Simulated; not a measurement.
Run report: H₂, geometry relaxation

- system: H₂
- method: RKS PBE0-D4/def2-TZVP

Figures and captions count atoms from 1; the log counts them from 0 in places.

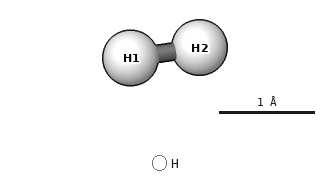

*The structure as given in the input (ball-and-stick view, seen at an oblique angle; atoms are numbered from 1 in the order of the input).*

Bond lengths as drawn: H–H 0.76 Å.

**The input**
```yaml
crystal:
  periodic: [false, false, false]
  atoms:
    - {symbol: H, position_ang: [1.235421, -0.766777, -0.600479]}
    - {symbol: H, position_ang: [1.070327, -0.129399, -0.974272]}
basis:
  gaussian: {orbitals: def2-TZVP}
hamiltonian: {xc: pbe0, dispersion: d4}
relax: {f_tol: 0.005, max_steps: 200}
```

Run on 8 threads of Arm Neoverse V1, 23 GiB of memory available, shared host.

Command:
```bash
dft run in.yaml --threads 8 --pin off --events-out ev --progress --plain --max-ram 19148MiB
```

**Log**
```
Functional definition: PBE0
  name "PBE0"
  cite "Adamo & Barone, J. Chem. Phys. 110, 6158 (1999) doi:10.1063/1.478522"
  cite "Perdew, Burke & Ernzerhof, Phys. Rev. Lett. 77, 3865 (1996) doi:10.1103/PhysRevLett.77.3865"
  parent pbe
  parameter a = 0.25
  parameter kappa = 0.804
  parameter beta = 0.06672455060314922
  exchange = (1 - a)*pbe_x(kappa = kappa, mu = beta*pi^2/3) + a*exact_x
  correlation = pbe_c(beta = beta)
88 factors; their error is unknown
mean field evaluation 1: about -31.7053 eV, gradient 4.9e0 eV
mean field evaluation 2: about -31.7866 eV, gradient 7.1e-1 eV
mean field evaluation 4: about -31.7865 eV, gradient 5.7e-2 eV
mean field evaluation 8: about -31.7865 eV, gradient 1.6e-5 eV
mean field -31.78651272 eV, -1.1681327967 hartree, gradient 1.6e-5 eV, S^2 0.000000; 0 other end points of the search recorded, 0 dependent functions left out
the calculation of the forces begins
reference -31.78652865 eV, -1.1681333823 hartree; 1, 1 occupied and 11, 11 virtual orbitals, 88 factors
relax step   1: F+E_penalty+E_count = -31.78812380 eV  Δ(F+E_penalty+E_count) = +0.000e0 eV  max|allowed force component| = 3.231e-1 eV/Å  Δτ_max = 0.0000 Å  (15 SCF iters, accepted)
these checks for a lower state are left out or cut short: starts, cluster_reference, orbital_swaps, neighbouring_geometries, increment
88 factors; their error is unknown
mean field evaluation 16: about -31.7887 eV, gradient 8.2e-6 eV
mean field -31.78865273 eV, -1.1682114408 hartree, gradient 8.2e-6 eV, S^2 0.000000; 0 other end points of the search recorded, 0 dependent functions left out
the calculation of the forces begins
reference -31.78866860 eV, -1.1682120238 hartree; 1, 1 occupied and 11, 11 virtual orbitals, 88 factors
relax step   2: F+E_penalty+E_count = -31.79025928 eV  Δ(F+E_penalty+E_count) = -2.135e-3 eV  max|allowed force component| = 8.859e-4 eV/Å  Δτ_max = 0.0055 Å  (18 SCF iters, accepted)
88 factors; their error is unknown
mean field -31.78865273 eV, -1.1682114408 hartree, gradient 8.1e-6 eV, S^2 0.000000; 1 other end points of the search recorded, 0 dependent functions left out
the calculation of the forces begins
reference -31.78866860 eV, -1.1682120238 hartree; 1, 1 occupied and 11, 11 virtual orbitals, 88 factors
Total energy: -31.79027515 eV, -1.1682710634 hartree
Atom 0 at     1.234225    -0.762158    -0.603188 Å, force    -0.000229     0.000886    -0.000520 eV/Å
Atom 1 at     1.071523    -0.134018    -0.971563 Å, force     0.000229    -0.000886     0.000520 eV/Å
Dipole moment:     0.000000    -0.000000     0.000000 e Å
```

**Trajectory as extended XYZ (Å, eV, eV/Å), 2 frames, from step=1 to step=2**
```
2
Properties=species:S:1:pos:R:3:forces:R:3 step=1 energy=-31.78812
H     1.2354   -0.7668   -0.6005   -0.0837   0.3231  -0.1895
H     1.0703   -0.1294   -0.9743    0.0837  -0.3231   0.1895
2
Properties=species:S:1:pos:R:3:forces:R:3 step=2 energy=-31.79026
H     1.2342   -0.7622   -0.6032   -0.0002   0.0009  -0.0005
H     1.0715   -0.1340   -0.9716    0.0002  -0.0009   0.0005
```

**Summary**

```tsv
quantity	value
outcome	converged
total energy	−31.7903 eV
mean-field energy	−31.7887 eV
dispersion energy	−0.0016 eV
SCF solution under orbital rotations	stable
largest force (length of the vector) at the end	0.001 eV/Å
dipole moment	0.00 D
peak memory	0.47 GiB
```

Timing: the PBE0-D4/def2-TZVP relaxation behind this (2 atoms in its input) took 0.15 s on 8 threads of Arm Neoverse V1. The machine was shared, and the program was a development build.
